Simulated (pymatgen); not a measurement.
# BaSO₃: X-ray and neutron lines compared

BaSO₃ in the monoclinic space group P2₁/m, with a = 4.717 Å, b = 5.573 Å, c = 6.798 Å and β = 106.8° (computed by DFT). Both patterns were computed from this one structure by kinematic theory, for Cu Kα₁ radiation (1.5406 Å) and neutrons of 1.225 Å (nuclear scattering alone). The axis d doesn’t depend on the wavelength, so lines of the same planes stand at the same place.

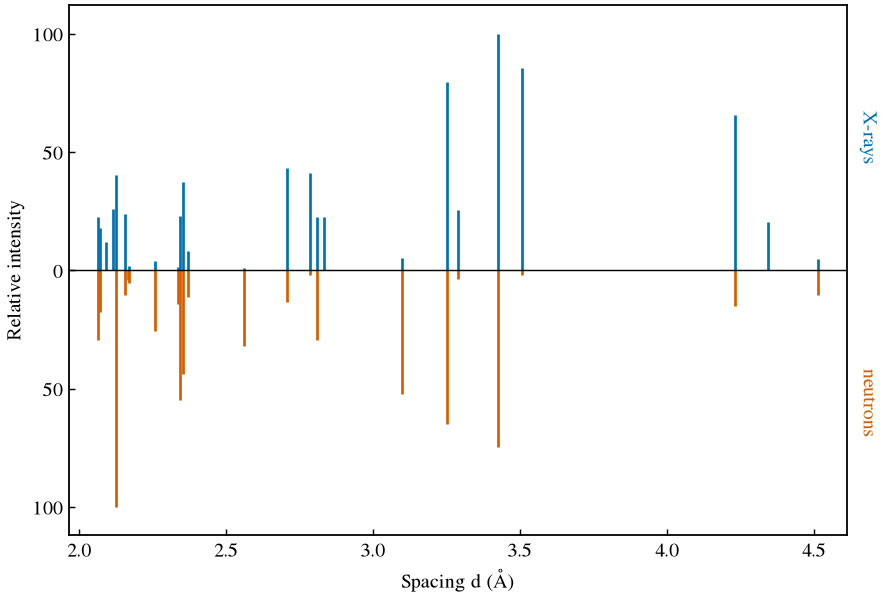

In the range that both cover, (111̄) (d = 3.426 Å) is the strongest line with X-rays and (121) (d = 2.127 Å) with neutrons. (121) goes from 40 % with X-rays to 100 % with neutrons. (110) goes from 85 % with X-rays to 2 % with neutrons. X-rays scatter from electrons, so Ba with 56 of them outweighs O with 8, and the atoms' scattering falls off towards small d. Neutrons scatter from nuclei, without such a fall-off, and with scattering lengths that have nothing to do with the number of electrons: 5.1 fm for Ba, 2.8 fm for S and 5.8 fm for O. The X-ray pattern was computed with B factors of 0.4 to 0.8 Å², the neutron pattern with the atoms at rest. Both patterns are scaled to their strongest line in the range shown; lines under about 1 % are missing. The run says nothing on whether this crystal structure is the stable one.

Run times and hardware (pymatgen, BaSO3), all on 1 thread of Arm Neoverse V1, shared host:

| run | wall time |
| --- | --- |
| X-ray powder pattern | 1.4 s |
| neutron powder pattern | 1.4 s |
